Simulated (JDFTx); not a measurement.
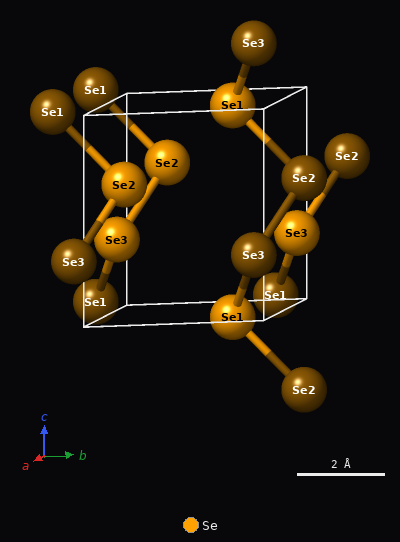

The input geometry (ball-and-stick view of the cell of the calculation, seen slightly off an axis; neighbours outside the cell are drawn fainter; atoms are numbered from 1 in the order of the input). Near neighbours in the crystal (not all of them lie inside the picture): Se has 2 Se at 2.37 Å.

## Band-structure run, with input and output: Se

System: Se (P3₁21, 3 atoms in the cell).
Method: Kohn-Sham DFT of a periodic cell, PBEsol, PseudoDojo-SR-PBEsol-0.4.1-standard, no spin polarisation (JDFTx 1.7.0 (patched build)).

The structure derives from an entry of the Crystallography Open Database.

Input file:
```
include Se.lattice
coords-type Lattice
include Se.ionpos

ion-species pseudo/Se.upf
elec-cutoff 43 344
elec-ex-corr gga-PBEsol
elec-smearing Fermi 0.0018374661
elec-n-bands 32
electronic-minimize nIterations 30 energyDiffThreshold 1e-06
davidson-band-ratio 1.3
forces-output-coords Cartesian
include path.kpoints
symmetries none
fix-electron-density run.$VAR

dump-name bands.$VAR
dump End Ecomponents EigStats BandEigs Kpoints Forces
```

File Se.lattice:
```
lattice \
    8.2509222053    -4.1254611027     0.0000000000 \
    0.0000000000     7.1455082345     0.0000000000 \
    0.0000000000     0.0000000000     9.3609473309
```

File Se.ionpos:
```
ion Se     0.7746000000     0.7746000000     0.0000000000 1
ion Se     0.0000000000     0.2254000000     0.6666666667 1
ion Se     0.2254000000     0.0000000000     0.3333333333 1
```

File path.kpoints:
```
kpoint +0.0000000000 +0.0000000000 +0.0000000000 0.020000000000
kpoint +0.1000000000 +0.0000000000 +0.0000000000 0.020000000000
kpoint +0.2000000000 +0.0000000000 +0.0000000000 0.020000000000
kpoint +0.3000000000 +0.0000000000 +0.0000000000 0.020000000000
kpoint +0.4000000000 +0.0000000000 +0.0000000000 0.020000000000
kpoint +0.5000000000 +0.0000000000 +0.0000000000 0.020000000000
kpoint +0.4444444444 +0.1111111111 +0.0000000000 0.020000000000
kpoint +0.3888888889 +0.2222222222 +0.0000000000 0.020000000000
kpoint +0.3333333333 +0.3333333333 +0.0000000000 0.020000000000
kpoint +0.2857142857 +0.2857142857 +0.0000000000 0.020000000000
kpoint +0.2380952381 +0.2380952381 +0.0000000000 0.020000000000
kpoint +0.1904761905 +0.1904761905 +0.0000000000 0.020000000000
kpoint +0.1428571429 +0.1428571429 +0.0000000000 0.020000000000
kpoint +0.0952380952 +0.0952380952 +0.0000000000 0.020000000000
kpoint +0.0476190476 +0.0476190476 +0.0000000000 0.020000000000
kpoint +0.0000000000 +0.0000000000 +0.0000000000 0.020000000000
kpoint +0.0000000000 +0.0000000000 +0.1250000000 0.020000000000
kpoint +0.0000000000 +0.0000000000 +0.2500000000 0.020000000000
kpoint +0.0000000000 +0.0000000000 +0.3750000000 0.020000000000
kpoint +0.0000000000 +0.0000000000 +0.5000000000 0.020000000000
kpoint +0.0833333333 +0.0000000000 +0.5000000000 0.020000000000
kpoint +0.1666666667 +0.0000000000 +0.5000000000 0.020000000000
kpoint +0.2500000000 +0.0000000000 +0.5000000000 0.020000000000
kpoint +0.3333333333 +0.0000000000 +0.5000000000 0.020000000000
kpoint +0.4166666667 +0.0000000000 +0.5000000000 0.020000000000
kpoint +0.5000000000 +0.0000000000 +0.5000000000 0.020000000000
kpoint +0.4444444444 +0.1111111111 +0.5000000000 0.020000000000
kpoint +0.3888888889 +0.2222222222 +0.5000000000 0.020000000000
kpoint +0.3333333333 +0.3333333333 +0.5000000000 0.020000000000
kpoint +0.2916666667 +0.2916666667 +0.5000000000 0.020000000000
kpoint +0.2500000000 +0.2500000000 +0.5000000000 0.020000000000
kpoint +0.2083333333 +0.2083333333 +0.5000000000 0.020000000000
kpoint +0.1666666667 +0.1666666667 +0.5000000000 0.020000000000
kpoint +0.1250000000 +0.1250000000 +0.5000000000 0.020000000000
kpoint +0.0833333333 +0.0833333333 +0.5000000000 0.020000000000
kpoint +0.0416666667 +0.0416666667 +0.5000000000 0.020000000000
kpoint +0.0000000000 +0.0000000000 +0.5000000000 0.020000000000
kpoint +0.5000000000 +0.0000000000 +0.5000000000 0.020000000000
kpoint +0.5000000000 +0.0000000000 +0.4166666667 0.020000000000
kpoint +0.5000000000 +0.0000000000 +0.3333333333 0.020000000000
kpoint +0.5000000000 +0.0000000000 +0.2500000000 0.020000000000
kpoint +0.5000000000 +0.0000000000 +0.1666666667 0.020000000000
kpoint +0.5000000000 +0.0000000000 +0.0833333333 0.020000000000
kpoint +0.5000000000 +0.0000000000 +0.0000000000 0.020000000000
kpoint +0.3333333333 +0.3333333333 +0.0000000000 0.020000000000
kpoint +0.3333333333 +0.3333333333 +0.1000000000 0.020000000000
kpoint +0.3333333333 +0.3333333333 +0.2000000000 0.020000000000
kpoint +0.3333333333 +0.3333333333 +0.3000000000 0.020000000000
kpoint +0.3333333333 +0.3333333333 +0.4000000000 0.020000000000
kpoint +0.3333333333 +0.3333333333 +0.5000000000 0.020000000000
```

Machine: 1 thread of Arm Neoverse V2, 24 GiB of memory available, shared host.

Launch command:
```bash
jdftx -c 1 -i bands.in -o bands.out
```

Log:
```
*************** JDFTx 1.7.0 (patched build) ***************

Input parsed successfully to the following command list (including defaults):
[... the input with its defaults ...]

---------- Initializing the Grid ----------
R =
[      8.25092     -4.12546            0  ]
[            0      7.14551            0  ]
[            0            0      9.36095  ]
unit cell volume = 551.894
G =
[   0.761513    0.43966         -0  ]
[          0    0.87932          0  ]
[          0         -0   0.671213  ]
Minimum fftbox size, Smin = [  72  72  80  ]
Chosen fftbox size, S = [  72  72  80  ]

---------- Initializing tighter grid for wavefunction operations ----------
R =
[      8.25092     -4.12546            0  ]
[            0      7.14551            0  ]
[            0            0      9.36095  ]
unit cell volume = 551.894
G =
[   0.761513    0.43966         -0  ]
[          0    0.87932          0  ]
[          0         -0   0.671213  ]
Minimum fftbox size, Smin = [  52  52  56  ]
Chosen fftbox size, S = [  54  54  56  ]

---------- Exchange Correlation functional ----------
Initalized PBEsol GGA exchange.
Initalized PBEsol GGA correlation.

---------- Setting up pseudopotentials ----------
Width of ionic core gaussian charges (only for fluid interactions / plotting) set to 0

Reading pseudopotential file 'pseudo/Se.upf':
  'Se' pseudopotential, 'PBESOL' functional
  Generated using ONCVPSP code by D. R. Hamann
  16 valence electrons, 3 orbitals, 6 projectors, 1001 radial grid points, with lMax = 2
    3D    l: 2   occupation: 10.0   eigenvalue: -1.952113
    4S    l: 0   occupation:  2.0   eigenvalue: -0.635470
    4P    l: 1   occupation:  4.0   eigenvalue: -0.239251
  Core radius for overlap checks: 1.83 bohrs.

Initialized 1 species with 3 total atoms.

Folded 50 k-points by 1x1x1 to 50 k-points.

---------- Setting up k-points, bands, fillings ----------
No reducable k-points.
Computing the number of bands and number of electrons
Calculating initial fillings.
nElectrons:  48.000000   nBands: 32   nStates: 50

----- Setting up reduced wavefunction bases (one per k-point) -----
average nbasis = 7431.000 , ideal nbasis = 7432.794

---------- Setting up ewald sum ----------
Optimum gaussian width for ewald sums = 2.724844 bohr.
Real space sum over 1089 unit cells with max indices [  5  5  4  ]
Reciprocal space sum over 2535 terms with max indices [  6  6  7  ]

---------- Allocating electronic variables ----------
Reading n from file 'run.n' ... done
Initializing wave functions:  linear combination of atomic orbitals
Note: number of bands (32) exceeds available atomic orbitals (27)

----------- Band structure minimization -------------
Minimization will be done independently for each quantum number.

---- Minimization of quantum number:     0  [ +0.0000000 +0.0000000 +0.0000000 ]  0.040000000 ----
BandDavidson: Iter:   0  Eband: -0.679261720141922
BandDavidson: Iter:   1  Eband: -0.731197876418411  dEband: -5.193616e-02
BandDavidson: Iter:   2  Eband: -0.738872042877169  dEband: -7.674166e-03
BandDavidson: Iter:   3  Eband: -0.739774316218210  dEband: -9.022733e-04
[... 801 lines of inner loops ...]
BandDavidson: Iter:  11  Eband: -0.732276552256937  dEband: -1.895468e-06
BandDavidson: Iter:  12  Eband: -0.732277480056145  dEband: -9.277992e-07
BandDavidson: Converged (dEband<1.000000e-06)
	FillingsUpdate:  mu: +0.285548500  nElectrons: 48.000000

Dumping 'bands.eigStats' ...
	eMin: -1.510899 at state 36 ( [ +0.000000 +0.000000 +0.500000 ] spin 0 )
	HOMO: +0.267584 at state 25 ( [ +0.500000 +0.000000 +0.500000 ] spin 0 )
	mu  : +0.285549
	LUMO: +0.302765 at state 49 ( [ +0.333333 +0.333333 +0.500000 ] spin 0 )
	eMax: +0.664986 at state 25 ( [ +0.500000 +0.000000 +0.500000 ] spin 0 )
	HOMO-LUMO gap: +0.035182
	Optical gap  : +0.043378 at state 49 ( [ +0.333333 +0.333333 +0.500000 ] spin 0 )
Done!
```

Summary:

| quantity | value |
| --- | --- |
| outcome | converged |
| space group (tolerance 0.01 Å) | P3₁21 (152) |
| electrons treated | 48 |
| gap on the band path | 0.96 eV |
| wall time | 1.9 min |
| peak memory | 0.28 GiB |

Points of doubt noted for this run: coarse mesh.
